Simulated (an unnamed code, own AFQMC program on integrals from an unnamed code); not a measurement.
# CH3N (singlet): quantum Monte Carlo beside coupled cluster, cc-pVDZ

Aim: compute CH3N (singlet) with auxiliary-field quantum Monte Carlo on the same integrals as coupled cluster, and set the energies side by side.

Program: unnamed code, Gaussian basis, and an in-house AFQMC program on its integrals; all values are calculated. Level of theory: cc-pVDZ, frozen cores. These are calculated values, not measurements.

The runs, in order: PBE (unrestricted); r2SCAN (unrestricted); PBE0 (unrestricted); B3LYP (unrestricted); wB97M-V (unrestricted); B2PLYP (unrestricted); CCSD(T) on RHF; CCSDT(Q) on RHF; Phaseless AFQMC, CISD trial on RHF; Phaseless AFQMC, CISD trial on RHF; Phaseless AFQMC, CISD trial on RHF; UHF; CCSD(T) on UHF; CCSDT(Q) on UHF; Phaseless AFQMC, CISD trial on UHF.

2 further runs of the same task are left out: 2 that didn't finish.

### 1 The system

The geometry is a PBE0/def2-TZVP stationary point (not a proven minimum) of the parent state, kept for this charge and spin.

5 atoms, charge 0, spin multiplicity 1.

Atoms are counted from 1 here; the program's logs count them from 0.

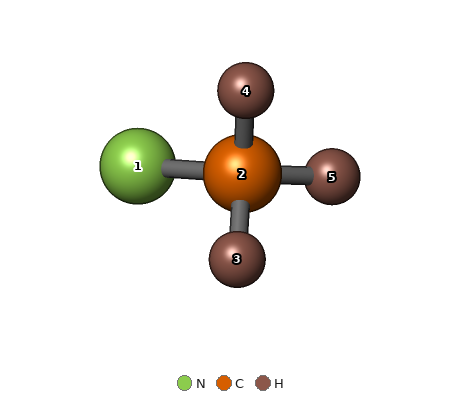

The structure; nitrogen green, carbon orange, hydrogen brown; atoms are numbered from 1 in the order of the file.

Coordinates:

```xyz
5
CH3N
N    -0.7673    0.0072    0.0072
C     0.6359   -0.0060   -0.0060
H     1.0187   -1.0379   -0.0046
H     1.0416    0.5087    0.8782
H     1.0248    0.5001   -0.9026
```

### 2 PBE (unrestricted)

The input, in.yaml:

```yaml
crystal:
  periodic: [false, false, false]
  atoms:
    - {symbol: N, position_ang: [-0.767330, 0.007230, 0.007201]}
    - {symbol: C, position_ang: [0.635942, -0.005992, -0.005968]}
    - {symbol: H, position_ang: [1.018747, -1.037854, -0.004565]}
    - {symbol: H, position_ang: [1.041604, 0.508718, 0.878222]}
    - {symbol: H, position_ang: [1.024810, 0.500066, -0.902610]}
basis:
  gaussian: {orbitals: cc-pVDZ}
magnetization: {spin_polarized: true, initial_magnetization: 0}
hamiltonian: {xc: {name: PBE}}
output: {orbitals: {seedname: orbitals}}
```

The run is started by

```sh
$ dft run in.yaml --threads 1 --pin off --events-out ev --progress --plain --max-ram 1382MiB
```

Log:

```text
Functional definition: PBE
  name "PBE"
  cite "Perdew, Burke & Ernzerhof, Phys. Rev. Lett. 77, 3865 (1996) doi:10.1103/PhysRevLett.77.3865"
  parent pbe
  parameter kappa = 0.804
  parameter beta = 0.06672455060314922
  exchange = pbe_x(kappa = kappa, mu = beta*pi^2/3)
  correlation = pbe_c(beta = beta)
552 factors; their error is unknown
mean field evaluation 1: about -2563.6825 eV, gradient 2.7e1 eV
mean field evaluation 2: about -2561.4666 eV, gradient 3.3e1 eV
mean field evaluation 4: about -2567.1925 eV, gradient 6.6e0 eV
mean field evaluation 8: about -2567.3556 eV, gradient 3.4e0 eV
mean field evaluation 16: about -2567.3975 eV, gradient 2.7e-2 eV
mean field evaluation 32: about -2568.9111 eV, gradient 9.2e-1 eV
mean field evaluation 64: about -2567.3979 eV, gradient 1.5e-1 eV
mean field evaluation 96: about -2568.9152 eV, gradient 1.9e-2 eV
mean field -2568.91520162 eV, -94.4058923862 hartree, gradient 1.8e-7 eV, S^2 1.002668; 8 other end points of the search recorded, 0 dependent functions left out
reference -2568.91522064 eV, -94.4058930853 hartree; 8, 8 occupied and 35, 35 virtual orbitals, 552 factors
Total energy: -2568.91522064 eV, -94.4058930853 hartree
```

Wall time 11 s (1 thread of Intel Xeon Platinum 8488C (Sapphire Rapids), shared host).

From the report: ⟨S²⟩ of the determinant 1.003 (pure singlet: 0.00). The determinant is far from a pure spin state, so its energy mixes those of several spin states (harmless only where they are near-degenerate, as at dissociation).

### 3 r2SCAN (unrestricted)

Changes to in.yaml since step 2:

```diff
@@ -11,3 +11,2 @@
 magnetization: {spin_polarized: true, initial_magnetization: 0}
-hamiltonian: {xc: {name: PBE}}
-output: {orbitals: {seedname: orbitals}}
+hamiltonian: {xc: {name: r2SCAN}}
```

Launched as before.

Log, shortened:

```text
Functional definition: r2SCAN
  name "r2SCAN"
  cite "Furness, Kaplan, Ning, Perdew & Sun, J. Phys. Chem. Lett. 11, 8208 (2020) doi:10.1021/acs.jpclett.0c02405"
  cite "Furness, Kaplan, Ning, Perdew & Sun, J. Phys. Chem. Lett. 11, 9248 (2020) doi:10.1021/acs.jpclett.0c03077"
  parent r2scan
[...]
552 factors; their error is unknown
[...]
mean field -2570.95148640 eV, -94.4807244716 hartree, gradient 2.4e-6 eV, S^2 1.005476; 12 other end points of the search recorded, 0 dependent functions left out
reference -2570.95149285 eV, -94.4807247089 hartree; 8, 8 occupied and 35, 35 virtual orbitals, 552 factors
Total energy: -2570.95149285 eV, -94.4807247089 hartree
```

Wall time 26 s (1 thread of Intel Xeon Platinum 8488C (Sapphire Rapids), shared host).

From the report: ⟨S²⟩ of the determinant 1.005 (pure singlet: 0.00). The determinant is far from a pure spin state, so its energy mixes those of several spin states (harmless only where they are near-degenerate, as at dissociation).

### 4 PBE0 (unrestricted)

Changes to in.yaml since step 3:

```diff
@@ -11,2 +11,3 @@
 magnetization: {spin_polarized: true, initial_magnetization: 0}
-hamiltonian: {xc: {name: r2SCAN}}
+hamiltonian: {xc: {name: PBE0}}
+output: {orbitals: {seedname: orbitals}}
```

Same command.

Log, shortened:

```text
Functional definition: PBE0
  name "PBE0"
  cite "Adamo & Barone, J. Chem. Phys. 110, 6158 (1999) doi:10.1063/1.478522"
  cite "Perdew, Burke & Ernzerhof, Phys. Rev. Lett. 77, 3865 (1996) doi:10.1103/PhysRevLett.77.3865"
  parent pbe
[...]
396 factors; integrals over basis functions are off by at most 9.2e-4 eV
[...]
mean field -2569.30400756 eV, -94.4201807409 hartree, gradient 3.0e-6 eV, S^2 1.004143; 4 other end points of the search recorded, 0 dependent functions left out
reference -2569.30402275 eV, -94.4201812992 hartree; 8, 8 occupied and 35, 35 virtual orbitals, 396 factors
Total energy: -2569.30402275 eV, -94.4201812992 hartree
```

Run time: 7 s. Hardware: 1 thread of Intel Xeon Platinum 8488C (Sapphire Rapids), shared host.

From the report: ⟨S²⟩ of the determinant 1.004 (pure singlet: 0.00). The determinant is far from a pure spin state, so its energy mixes those of several spin states (harmless only where they are near-degenerate, as at dissociation).

### 5 B3LYP (unrestricted)

Changes to in.yaml since step 4:

```diff
@@ -11,3 +11,2 @@
 magnetization: {spin_polarized: true, initial_magnetization: 0}
-hamiltonian: {xc: {name: PBE0}}
-output: {orbitals: {seedname: orbitals}}
+hamiltonian: {xc: {name: B3LYP}}
```

Launched as before.

Log, shortened:

```text
Functional definition: B3LYP
  name "B3LYP"
  cite "Stephens, Devlin, Chabalowski & Frisch, J. Phys. Chem. 98, 11623 (1994) doi:10.1021/j100096a001"
  cite "Becke, Phys. Rev. A 38, 3098 (1988) doi:10.1103/PhysRevA.38.3098"
  cite "Lee, Yang & Parr, Phys. Rev. B 37, 785 (1988) doi:10.1103/PhysRevB.37.785"
  cite "Vosko, Wilk & Nusair, Can. J. Phys. 58, 1200 (1980) doi:10.1139/p80-159"
[...]
396 factors; integrals over basis functions are off by at most 9.2e-4 eV
[...]
mean field -2572.40779376 eV, -94.5342427801 hartree, gradient 2.0e-6 eV, S^2 1.003422; 5 other end points of the search recorded, 0 dependent functions left out
reference -2572.40793687 eV, -94.5342480392 hartree; 8, 8 occupied and 35, 35 virtual orbitals, 396 factors
Total energy: -2572.40793687 eV, -94.5342480392 hartree
```

Run time: 7.5 s. Hardware: 1 thread of Intel Xeon Platinum 8488C (Sapphire Rapids), shared host.

From the report: ⟨S²⟩ of the determinant 1.003 (pure singlet: 0.00). The determinant is far from a pure spin state, so its energy mixes those of several spin states (harmless only where they are near-degenerate, as at dissociation).

### 6 wB97M-V (unrestricted)

Changes to in.yaml since step 5:

```diff
@@ -11,2 +11,3 @@
 magnetization: {spin_polarized: true, initial_magnetization: 0}
-hamiltonian: {xc: {name: B3LYP}}
+hamiltonian: {xc: {name: wB97M-V}}
+output: {orbitals: {seedname: orbitals}}
```

Launched as before.

Log, shortened:

```text
Functional definition: wB97M-V
  name "wB97M-V"
  cite "Mardirossian & Head-Gordon, J. Chem. Phys. 144, 214110 (2016) doi:10.1063/1.4952647"
  cite "Becke, J. Chem. Phys. 107, 8554 (1997) doi:10.1063/1.475007"
  cite "Vydrov & Van Voorhis, J. Chem. Phys. 133, 244103 (2010) doi:10.1063/1.3521275"
  # Of w^i u^j: cxij and so on, Table III.
[...]
  gx(w, u) = 1 - cx + cx01*u + cx10*w
  gss(w, u) = css00 + css04*u^4 + css10*w + css20*w^2 + css43*w^4*u^3
  gos(w, u) = cos00 + cos10*w + (cos20 + cos21*u)*w^2 + (cos60 + cos61*u)*w^6
[...]
      + integral(e_c_pw_mod_opposite_spin*gos(b97_w_opposite, b97_u_opposite)) + vv10(b, c)
396 factors; integrals over basis functions are off by at most 9.2e-4 eV
129 factors; integrals over basis functions are off by at most 6.7e-6 eV
[...]
mean field -2570.79123467 eV, -94.4748353293 hartree, gradient 7.3e-6 eV, S^2 1.002347; 7 other end points of the search recorded, 0 dependent functions left out
reference -2570.79125888 eV, -94.4748362188 hartree; 8, 8 occupied and 35, 35 virtual orbitals, 396 factors
Total energy: -2570.79125888 eV, -94.4748362188 hartree
```

It took 26 s on 1 thread of Intel Xeon Platinum 8488C (Sapphire Rapids), shared host.

From the report: ⟨S²⟩ of the determinant 1.002 (pure singlet: 0.00). The determinant is far from a pure spin state, so its energy mixes those of several spin states (harmless only where they are near-degenerate, as at dissociation).

### 7 B2PLYP (unrestricted)

Changes to in.yaml since step 6:

```diff
@@ -11,3 +11,3 @@
 magnetization: {spin_polarized: true, initial_magnetization: 0}
-hamiltonian: {xc: {name: wB97M-V}}
-output: {orbitals: {seedname: orbitals}}
+hamiltonian: {xc: {name: B2PLYP}}
+correlation: {electrons: outside_noble_gas}
```

Launched as before.

Log, shortened:

```text
Functional definition: B2PLYP
  name "B2PLYP"
  cite "Grimme, J. Chem. Phys. 124, 034108 (2006) doi:10.1063/1.2148954"
  cite "Becke, Phys. Rev. A 38, 3098 (1988) doi:10.1103/PhysRevA.38.3098"
  cite "Lee, Yang & Parr, Phys. Rev. B 37, 785 (1988) doi:10.1103/PhysRevB.37.785"
[...]
396 factors; integrals over basis functions are off by at most 9.2e-4 eV
[...]
mean field -2567.28493959 eV, -94.3459813616 hartree, gradient 1.6e-10 eV, S^2 1.005895; 5 other end points of the search recorded, 0 dependent functions left out
2 core orbitals not correlated: weight in the atoms' cores, before any rotation towards them, 1.000 or more for the frozen orbitals, at most 0.000 for the correlated occupied ones
reference -2567.28503396 eV, -94.3459848299 hartree; 6, 6 occupied and 35, 35 virtual orbitals, 396 factors
second order -8.20276821 eV of doubles, -0.00000000 eV of singles
Total energy: -2569.49978138 eV, -94.4273752963 hartree
```

Wall time 14 s (1 thread of Intel Xeon Platinum 8488C (Sapphire Rapids), shared host).

From the report: ⟨S²⟩ of the determinant 1.006 (pure singlet: 0.00). The determinant is far from a pure spin state, so its energy mixes those of several spin states (harmless only where they are near-degenerate, as at dissociation).

### 8 CCSD(T) on RHF

Changes to in.yaml since step 7:

```diff
@@ -10,4 +10,3 @@
   gaussian: {orbitals: cc-pVDZ}
-magnetization: {spin_polarized: true, initial_magnetization: 0}
-hamiltonian: {xc: {name: B2PLYP}}
-correlation: {electrons: outside_noble_gas}
+magnetization: {spin_polarized: false}
+correlation: {method: ccsd_t, electrons: outside_noble_gas, hamiltonian_folder: ham}
```

Same command.

Log, shortened:

```text
Functional definition: HF
  name "HF"
  cite "Fock, Z. Phys. 61, 126 (1930) doi:10.1007/BF01340294"
  parent pbe
[...]
396 factors; integrals over basis functions are off by at most 9.2e-4 eV
[...]
mean field -2555.38256843 eV, -93.9085772891 hartree, gradient 3.1e-6 eV, S^2 0.000000; 8 other end points of the search recorded, 0 dependent functions left out; unrestricted orbitals would lower it
determinant -2555.38256843 eV, -93.9085772891 hartree, with singles and doubles -2563.65046788 eV, -94.2124169899 hartree
determinant -2555.38243242 eV, -93.9085722910 hartree, with singles and doubles -2563.65025893 eV, -94.2124093109 hartree
determinant -2555.38256843 eV, -93.9085772891 hartree, with singles and doubles -2563.68967732 eV, -94.2138579104 hartree
determinant -2555.38243242 eV, -93.9085722910 hartree, with singles and doubles -2563.68951789 eV, -94.2138520515 hartree
unrestricted determinant -2557.29629573 eV, -93.9789054703 hartree, S^2 1.0098
2 core orbitals not correlated: weight in the atoms' cores, before any rotation towards them, 1.000 or more for the frozen orbitals, at most 0.000 for the correlated occupied ones
reference -2555.38256843 eV, -93.9085772891 hartree; 6, 6 occupied and 35, 35 virtual orbitals, 396 factors
second order -7.15352435 eV of doubles, -0.00000000 eV of singles
cycle   1  -8.30710803 eV  change    8.7e-7 eV  update   2.1e-6
perturbative correction -0.29377693 eV, -0.0107961030 hartree
Total energy: -2563.98345339 eV, -94.2246539816 hartree
```

It took 2.4 s on 1 thread of Intel Xeon Platinum 8488C (Sapphire Rapids), shared host.

From the report: correlation -8.6009 eV; T1 0.016; largest double amplitude 0.23.

This run also writes the integrals to the folder ham.

### 9 CCSDT(Q) on RHF

Changes to in.yaml since step 8:

```diff
@@ -11,2 +11,2 @@
 magnetization: {spin_polarized: false}
-correlation: {method: ccsd_t, electrons: outside_noble_gas, hamiltonian_folder: ham}
+correlation: {method: ccsdt_q, electrons: outside_noble_gas}
```

The command is unchanged.

Log, shortened:

```text
Functional definition: HF
  name "HF"
  cite "Fock, Z. Phys. 61, 126 (1930) doi:10.1007/BF01340294"
  parent pbe
[...]
818 factors; integrals over basis functions are off by at most 1.4e-7 eV
[...]
mean field -2555.38259249 eV, -93.9085781734 hartree, gradient 2.3e-10 eV, S^2 0.000000; 8 other end points of the search recorded, 0 dependent functions left out; unrestricted orbitals would lower it
determinant -2555.38259249 eV, -93.9085781734 hartree, with singles and doubles -2563.65047807 eV, -94.2124173644 hartree
determinant -2555.38245649 eV, -93.9085731757 hartree, with singles and doubles -2563.65027131 eV, -94.2124097662 hartree
determinant -2555.38259249 eV, -93.9085781734 hartree, with singles and doubles -2563.68968745 eV, -94.2138582825 hartree
determinant -2555.38245649 eV, -93.9085731757 hartree, with singles and doubles -2563.68952678 eV, -94.2138523780 hartree
[...]
unrestricted determinant -2557.29632262 eV, -93.9789064584 hartree, S^2 1.0098
2 core orbitals not correlated: weight in the atoms' cores, before any rotation towards them, 1.000 or more for the frozen orbitals, at most 0.000 for the correlated occupied ones
reference -2555.38259249 eV, -93.9085781734 hartree; 6, 6 occupied and 35, 35 virtual orbitals, 818 factors
second order -7.15354045 eV of doubles, -0.00000000 eV of singles
cycle   1  -7.86231943 eV  change   -7.1e-1 eV  update   7.9e-2
[...]
cycle  25  -8.86130575 eV  change    1.9e-7 eV  update   2.0e-7
perturbative correction -0.07043883 eV, -0.0025885793 hartree
WARN: these amplitudes may be one of several solutions (largest doubles amplitude 0.85, level shift 0.00 eV)
Total energy: -2564.31433707 eV, -94.2368137325 hartree
```

Wall time 20 s (1 thread of Intel Xeon Platinum 8488C (Sapphire Rapids), shared host).

From the report: correlation -8.9317 eV; T1 0.014; largest double amplitude 0.85. The report flags that the cluster equations may have other roots.

### 10 Phaseless AFQMC, CISD trial on RHF

It reads the integrals that the CCSD(T) run on this determinant wrote.

The run is started by

```sh
$ afqmc ham --method phaseless --trial cisd --walkers 60 --populations 1 --least-time 40 --time-step 0.005 --steps-per-block 50 --equilibration-blocks 28 --max-blocks 300 --target-error 0.00042 --factor-cut 1e-05 --seed 4986 --release-times 0.24,0.5,1,1.5 --release-step 0.02 --release-every 4 --taylor-order 6
```

Log:

```text
orbitals 41  electrons 6 6  factors 327 of 396
reference energy -93.90857729 Eh
CCSD correlation -0.30528047 Eh in 16 cycles, weight of the determinant in the CISD state 0.8418
energy of the start -94.213858 Eh
 block  time / (1/Eh)  mean weight  energy / Eh
     1     0.250  0.9983  -94.209580
     2     0.500  1.0026  -94.215915
     3     0.750  1.0009  -94.218777
     4     1.000  1.0022  -94.219159
     5     1.250  0.9996  -94.220163
     6     1.500  1.0027  -94.218523
     7     1.750  0.9992  -94.215360
     8     2.000  1.0011  -94.219167
     9     2.250  0.9992  -94.214411
    10     2.500  1.0001  -94.217555
    17     4.250  1.0014  -94.235957
    25     6.250  1.0001  -94.224684
    33     8.250  0.9992  -94.221781
    41    10.250  1.0009  -94.233215
    49    12.250  1.0019  -94.224041
    57    14.250  1.0016  -94.235257
    65    16.250  0.9996  -94.234037
    73    18.250  0.9991  -94.265615
    81    20.250  1.0003  -94.229127
    89    22.250  1.0024  -94.242675
    97    24.250  1.0000  -94.229874
   105    26.250  1.0000  -94.215436
   113    28.250  1.0003  -94.239826
   121    30.250  0.9996  -94.223872
   129    32.250  1.0044  -94.226758
   137    34.250  0.9985  -94.232251
   145    36.250  1.0009  -94.221347
   153    38.250  1.0036  -94.217415
   161    40.250  0.9972  -94.246816
   169    42.250  1.0012  -94.230672
   177    44.250  1.0008  -94.244669
   185    46.250  1.0026  -94.258975
   193    48.250  0.9998  -94.222533
   201    50.250  1.0030  -94.238121
   209    52.250  1.0029  -94.220013
   217    54.250  0.9996  -94.225068
   225    56.250  1.0001  -94.225232
   233    58.250  0.9989  -94.232678
   241    60.250  0.9993  -94.233834
   249    62.250  1.0002  -94.224469
   257    64.250  0.9979  -94.239122
   265    66.250  1.0020  -94.232079
   273    68.250  0.9979  -94.234498
   281    70.250  0.9996  -94.237046
   289    72.250  0.9971  -94.253456
   297    74.250  1.0007  -94.232303
   305    76.250  1.0028  -94.226943
   313    78.250  0.9990  -94.233367
   321    80.250  1.0033  -94.238024
blocks merged  error / Eh  count
     1  0.000515  300
     2  0.000614  150
     4  0.000721  75
     8  0.000867  37
    16  0.000804  18
    32  0.000683  9
released: time / (1/Eh)  energy / Eh  error  mean overlap
  0.24  -94.233336  0.001116  0.9862
  0.50  -94.233183  0.001251  0.9708
  1.00  -94.234094  0.001675  0.9552
  1.50  -94.230087  0.001857  0.9366
energy -94.232292 +/- 0.000867 Eh
```

Energy -2564.1913 ± 0.0236 eV. Caveats: constraint bias not in the error; error above the target.

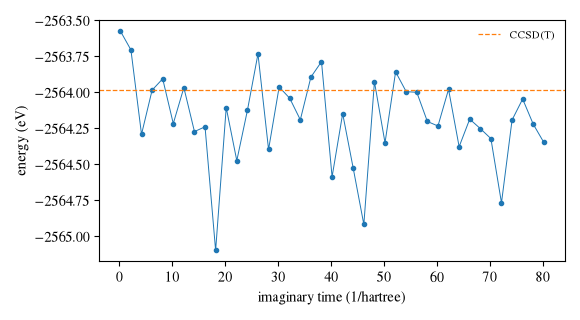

Block energies along the walk.

### 11 Phaseless AFQMC, CISD trial on RHF (settings varied)

It reads the integrals that the CCSD(T) run on this determinant wrote.

The run is started by

```sh
$ afqmc ham --method phaseless --trial cisd --walkers 160 --populations 1 --least-time 40 --time-step 0.04 --steps-per-block 25 --equilibration-blocks 10 --max-blocks 20 --target-error 0.00084 --factor-cut 1e-05 --seed 9765 --taylor-order 6
```

Log:

```text
orbitals 41  electrons 6 6  factors 327 of 396
reference energy -93.90857729 Eh
CCSD correlation -0.30528047 Eh in 16 cycles, weight of the determinant in the CISD state 0.8418
energy of the start -94.213858 Eh
 block  time / (1/Eh)  mean weight  energy / Eh
     1     1.000  1.0042  -94.217400
     2     2.000  1.0029  -94.222191
     3     3.000  1.0004  -94.219373
     4     4.000  1.0004  -94.224754
     5     5.000  0.9998  -94.220113
     6     6.000  0.9813  -94.222524
     7     7.000  0.9861  -94.227154
     8     8.000  0.9876  -94.231110
     9     9.000  0.9918  -94.215770
    10    10.000  1.0070  -94.224901
    11    11.000  0.9970  -94.231773
    12    12.000  0.9997  -94.234357
    13    13.000  1.0035  -94.228302
    14    14.000  0.9973  -94.231555
    15    15.000  0.9864  -94.234825
    16    16.000  1.0000  -94.238028
    17    17.000  0.9924  -94.229108
    18    18.000  1.0142  -94.227242
    19    19.000  0.9967  -94.225101
    20    20.000  0.9901  -94.230409
    21    21.000  1.0142  -94.223311
    22    22.000  1.0051  -94.232213
    23    23.000  1.0036  -94.234957
    24    24.000  0.9963  -94.226695
    25    25.000  1.0059  -94.232556
    26    26.000  0.9986  -94.248449
    27    27.000  1.0058  -94.239238
    28    28.000  0.9977  -94.230627
    29    29.000  0.9886  -94.233845
    30    30.000  0.9994  -94.234531
blocks merged  error / Eh  count
     1  0.001247  20
     2  0.001340  10
energy -94.232349 +/- 0.001247 Eh
```

Energy -2564.1928 ± 0.0339 eV. The run doesn't count as converged. Caveats: constraint bias not in the error; error not settled.

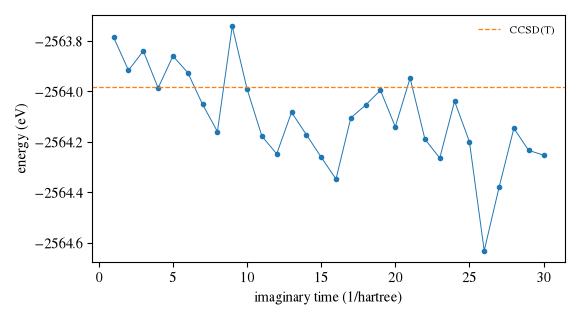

Block energies along the walk.

(Part 1 of 2 ends here.)
